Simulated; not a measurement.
## Predicting a coupling of NiSO4 from a short series in U

One exchange coupling of NiSO4 was computed for several values of U. Fit a simple law to all rows but one, and predict the row left out.

Main program and level: unnamed code; PBEsol with U = 6 eV on Ni d; plane-wave spin-polarised DFT, collinear, default PAW files, exchange couplings from one run's states.

In doubt: couplings from runs with rigid moments are approximate, which bears on exchange couplings and what follows from them; warnings of the run leave room for a lower electronic state (in some of the runs), so energies may not be the lowest and differences between runs may mislead.

### 1. Set-up

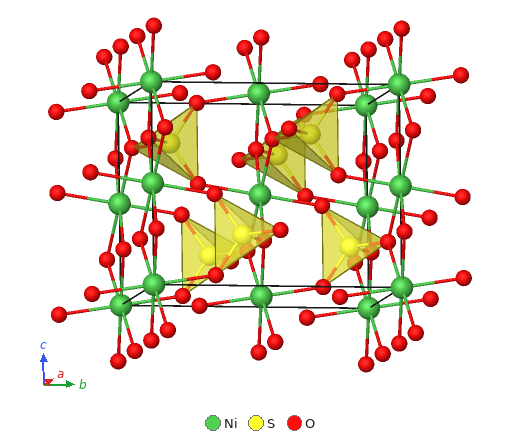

Start, viewed slightly off an axis; nickel green, sulfur yellow, oxygen red. This picture shows the conventional cell, with its axes. Some periodic images of atoms are drawn too.

Coordinates:

```cif
data_structure
_symmetry_space_group_name_H-M 'Cmcm'
_symmetry_Int_Tables_number 63
_cell_length_a 5.1550
_cell_length_b 7.8420
_cell_length_c 6.3380
_cell_angle_alpha 90.000
_cell_angle_beta 90.000
_cell_angle_gamma 90.000
_cell_volume 256.22
loop_
_atom_site_label
_atom_site_type_symbol
_atom_site_symmetry_multiplicity
_atom_site_Wyckoff_symbol
_atom_site_fract_x
_atom_site_fract_y
_atom_site_fract_z
_atom_site_occupancy
Ni1 Ni 4 a 0.00000 0.00000 0.00000 1
S1 S 4 c 0.50000 0.86000 0.25000 1
O1 O 8 f 0.50000 0.75000 0.05000 1
O2 O 8 g 0.75000 0.98000 0.25000 1
```

### 2. The reference run

input.yaml

```yaml
crystal:
  lattice:
    - [2.5775, -3.921, 0.0]
    - [2.5775, 3.921, 0.0]
    - [0.0, 0.0, 6.338]
  atoms:
    - { symbol: Ni, position: [0.0, 0.0, 0.0], spin: 1.7 }
    - { symbol: Ni, position: [0.0, 0.0, 0.5], spin: -1.7 }
    - { symbol: S, position: [0.64, 0.36, 0.25] }
    - { symbol: S, position: [0.36, 0.64, 0.75] }
    - { symbol: O, position: [0.75, 0.25, 0.05] }
    - { symbol: O, position: [0.25, 0.75, 0.55] }
    - { symbol: O, position: [0.25, 0.75, 0.95] }
    - { symbol: O, position: [0.75, 0.25, 0.45] }
    - { symbol: O, position: [0.77, 0.73, 0.25] }
    - { symbol: O, position: [0.23, 0.27, 0.75] }
    - { symbol: O, position: [0.73, 0.77, 0.75] }
    - { symbol: O, position: [0.27, 0.23, 0.25] }
magnetization:
  spin_polarized: true
kpoints:
  mp_grid: { grid: [8, 8, 6] }
  band_path:
    path:
      - [0.0, 0.0, 0.0]
      - [0.3580298249, 0.3580298249, 0.0]
      - [-0.3580298249, 0.6419701751, 0.0]
      - [-0.5, 0.5, 0.0]
      - [0.0, 0.0, 0.0]
      - [-0.5, 0.5, 0.5]
      - [-0.3580298249, 0.6419701751, 0.5]
    npoints: 11
hamiltonian:
  xc: pbesol
  hubbard:
    sites: [{ species: Ni, l: d, u_eff: 6.0, starting_ns: occupation_matrices }]
    projectors: ortho-atomic
scf:
  occupations: { method: fermi_dirac, width: 0.1 }
  lower_state_search: "off"
output:
  write_bands: true
  eigenstates:
    nscf_kmesh: { grid: [10, 10, 6] }
    top_band: c96
    exchange_couplings: { magnetic: [{ species: Ni }], moments: rigid }
checkpoint:
  read: ground.run
```

The run is started by

```console
$ dft run input.yaml --threads 8 --pin off --max-ram 16384MiB --backend cpu --events-out ev --progress --plain --runs-dir out
```

Numbers of over 12 decimals in the logs are rounded to 6 here.

What it wrote:

```text
[...]
k-point 1 ↑: bands = [... 44 lower, 5.4173, 5.9553, 6.0671, 6.0990, 9.9529, 10.3385, 10.3414, 11.5442, ... 10 higher]
  k-point 2 ↑: bands = [... 44 lower, 5.3469, 5.8622, 6.1061, 6.1202, 9.9301, 10.2910, 10.7118, 11.4006, ... 10 higher]
  k-point 113 ↓: bands = [... 44 lower, 5.4496, 6.0202, 6.1235, 6.2358, 9.9364, 10.3059, 12.1671, 12.4897, ... 10 higher]
Occupation matrices written to <dir>
[key lines of the parts left out:]
SCF converged after 16 iterations
Magnetization: 0.0000 μB (48.0000 up, 48.0000 down)
Free energy (F): -17857.093302 eV
Fermi energy:    8.044693 eV
```

Run time: 3.3 min. Hardware: 8 threads of Arm Neoverse N1, shared host; peak memory 4.2 GiB.

The state is antiferromagnetic, the couplings are taken by the formula for rigid moments, and E = −Σ J_ij e_i·e_j over ordered pairs of unit vectors. The series follows the Ni–Ni pairs at 5.16 Å that are the strongest in this run. The other runs read the same saved state with another U_eff and converge it again.

### 3. The series

| U (eV) | J (meV) | mean-field temperature (K) | largest moment (μB) | cheapest rotation on the mesh | gap |
| --- | --- | --- | --- | --- | --- |
| 0 | -3.484 | 177 | 1.51 | negative | open |
| 3.6 | ? | ? | ? | ? | ? |
| 6 | -1.167 | 59.0 | 1.69 | negative | open |
| 8.4 | -0.7582 | 37.2 | 1.74 | negative | open |

The cheapest rotation is the lowest energy of a small turn of the moments; a negative one marks a state that is not the lowest by its couplings. Wanted: J at U = 3.6 eV.

### 4. The fit

As a first guess: antiferromagnetic exchange by virtual hops, direct or through an anion, goes as t²/(U + Δ) in its simplest form, with a hopping t and an offset Δ that U does not change. Then 1/|J| is a straight line in U: 1/|J| = a + b U.

| x = U | y = 1/\|J\| | x − x̄ | y − ȳ | fit |
| --- | --- | --- | --- | --- |
| 0 | 0.2870 | -4.8 | -0.534 | 0.2570 |
| 6 | 0.8569 | 1.20 | 0.0360 | 0.9619 |
| 8.4 | 1.319 | 3.60 | 0.498 | 1.244 |

With x̄ = 4.8 and ȳ = 0.8209, least squares gives b = Σ(x − x̄)(y − ȳ)/Σ(x − x̄)² = 0.1175 and a = ȳ − b x̄ = 0.2570. At x = 3.6 the line gives y = 0.6800, so J = -1.47 meV.

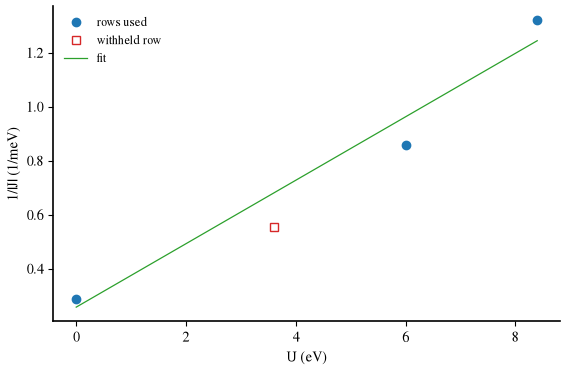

The straight-line fit, with the withheld run beside it.

### 5. Results

| Item | Value |
| --- | --- |
| J predicted by the fit | -1.47 meV |
| J of the withheld run | -1.81 meV |
| mean-field temperature of the withheld run | 92.6 K |
| largest moment of the withheld run | 1.64 μB |
| its cheapest rotation and gap | negative, open |

**Reading.** The fit predicts -1.47 meV, and the withheld run gave -1.81 meV: a miss of 19 %. The line holds the rows used within 12 % of J, so the simple law is only rough over this range. No offset Δ is read from this fit. In 4 of the 4 runs the program gave no Tyablikov temperature (state not lowest). In every row the state is not the lowest by its own couplings, so another order may lie lower. Where the cheapest rotation is negative the state is not the lowest by its own couplings, or nearly so, and the mean-field temperature can be that of another order; the fit is made on J alone. At constrained moments the reference run gives -1.03 meV for these pairs.

What this leaves open: Couplings at rigid moments can miss size and sign. Temperatures are mean-field values for classical spins, which lie above the model's own transition. Against total energies, these couplings put the other orders at 3.1 meV («antiferro q=(0,1/2,0) +−−+», self-consistent 2.8), 5.0 meV («antiferro q=(0,1/2,1/2) +−+−», self-consistent 4.1), 10 meV («antiferro q=(0,0,1/2) +−+−», self-consistent 8.3) and 20 meV («ferro ++», self-consistent 17) a magnetic atom above «antiferro +−» (free energies at a smearing of 0.1 eV; pairs out to 10.8 Å, the last 1 Å of which moves the sums by up to 0.020 meV; q in fractions of the reciprocal vectors of the smallest cell). The cell is a database entry; whether it is the phase that this substance takes at low temperature was not checked, so the results belong to this structure alone. The program's own search for lower states was off in the run that this rests on.

[Logs and program files are shortened in this print: banners, set-up blocks, solver, clock and traceback lines can be left out without a mark of their own.]

[Logs are printed without paths, hosts, clocks, repeated set-up lines and the standing remarks that a program may print on its own settings, such as how far it seeks lower states.]

[Hosts, paths, dates, database ids (printed as entryN), source tags and the programs' standing remarks are cut or masked in the printed files.]

[Where a cell is said to come from a database of computed structures, the database is the Materials Project.]
